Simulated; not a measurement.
# H_i in Li₂CdCl₄ by PBEsol and r²SCAN

An H interstitial, placed behind a Cl atom, on its antibonding side (H_i) in Li₂CdCl₄ (Imma), in a supercell of 56 atoms, run with PBEsol and with r²SCAN, both on PBEsol geometries, the first with 2 × 2 × 2 k-points, the second with 1 × 1 × 1 k-points. Chemical potentials are those of the pure elements in each functional. Each panel has its own valence edge at zero. The table lists the levels that lie inside the gap in both.

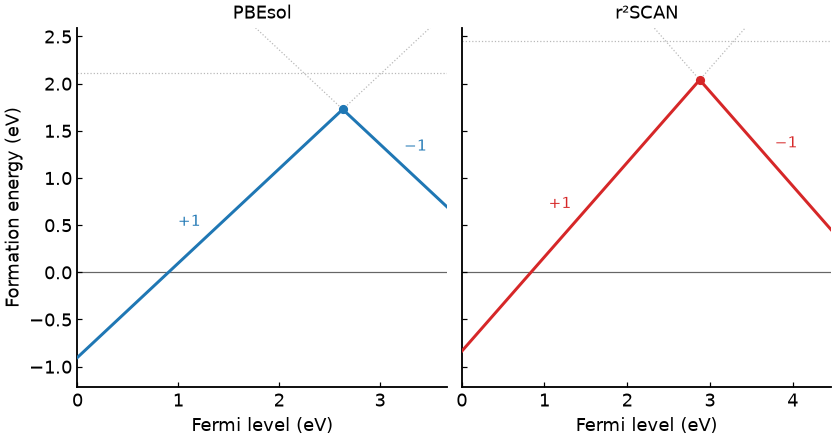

| level above the valence edge (eV) | PBEsol | r²SCAN |
| --- | --- | --- |
| ε(+1/−1) | 2.63 | 2.88 |
| gap | 3.66 | 4.47 |

The gap opens from 3.66 eV in PBEsol to 4.47 eV in r²SCAN. Through the gap the lowest state goes +1 → −1 in both. ε(+1/−1) moves up by 0.25 eV, counted from each one's valence edge. The k-points differ too, so differences of a tenth of an eV needn't come from the functional. Charge states from +1 to −1 were run. Only this site was run; in some charge states another one may be lower. Where a line runs below zero the crystal would take up the defect until the Fermi level has moved. Dotted lines continue the other charge states. Whether Li₂CdCl₄ takes this structure at room conditions isn't tested here.

Values given without a source come from calculations.

Measured cost of this study's runs, whether or not they are used above, all on 4 threads of Arm Neoverse V2, shared host:

| run | level | formula | atoms | charge | k-mesh | cutoff | runs | wall time |
| --- | --- | --- | --- | --- | --- | --- | --- | --- |
| relaxation of atoms | PBEsol | Li16Cd8HCl32 | 57 | -1 to +1 | 1×1×1 | 420 eV | 2 | 93 s to 5.4 min each |
| relaxation of atoms | PBEsol, spin-polarised | Li16Cd8HCl32 | 57 | 0 | 1×1×1 | 420 eV | 1 | 3.9 min |
| relaxation of atoms | PBEsol | Li2CdCl4 | 56 | 0 | 1×1×1 | 420 eV | 1 | 19 s |
| SCF and bands | PBEsol | Li2CdCl4 | 14 | 0 | 5×5×5 | 420 eV | 2 | 20 s each |
| SCF, from a saved state | PBEsol | Li16Cd8HCl32 | 57 | -1 to +1 | 2×2×2 | 420 eV | 2 | 75 to 78 s each |
| SCF, from a saved state | PBEsol, spin-polarised | Li16Cd8HCl32 | 57 | 0 | 2×2×2 | 420 eV | 2 | 2.7 to 2.9 min each |
| SCF and fields at the nuclei, from a saved state | PBEsol, spin-polarised | Li16Cd8HCl32 | 57 | 0 | 2×2×2 | 420 eV | 1 | 3.1 min |
| SCF | PBEsol | Li2CdCl4 | 56 | 0 | 2×2×2 | 420 eV | 1 | 59 s |
| place-levels (post-processing) | PBEsol | Li16Cd8HCl32 | 57 | 0 | – | – | 1 | 0.29 s |
| SCF | r2SCAN | Li16Cd8HCl32 | 57 | -1 to +1 | 1×1×1 | 500 eV | 2 | 34 to 36 s each |
| SCF and fields at the nuclei | r2SCAN, spin-polarised | Li16Cd8HCl32 | 57 | 0 | 1×1×1 | 500 eV | 1 | 1.8 min |
| SCF | r2SCAN | Li2CdCl4 | 56 | 0 | 1×1×1 | 500 eV | 1 | 26 s |
| SCF and bands | r2SCAN | Li2CdCl4 | 14 | 0 | 5×5×5 | 500 eV | 1 | 37 s |
| place-levels (post-processing) | r2SCAN | Li16Cd8HCl32 | 57 | 0 | – | – | 1 | 0.18 s |

Each time is that of one step. Some steps read the files of earlier runs, which need not all be listed here.
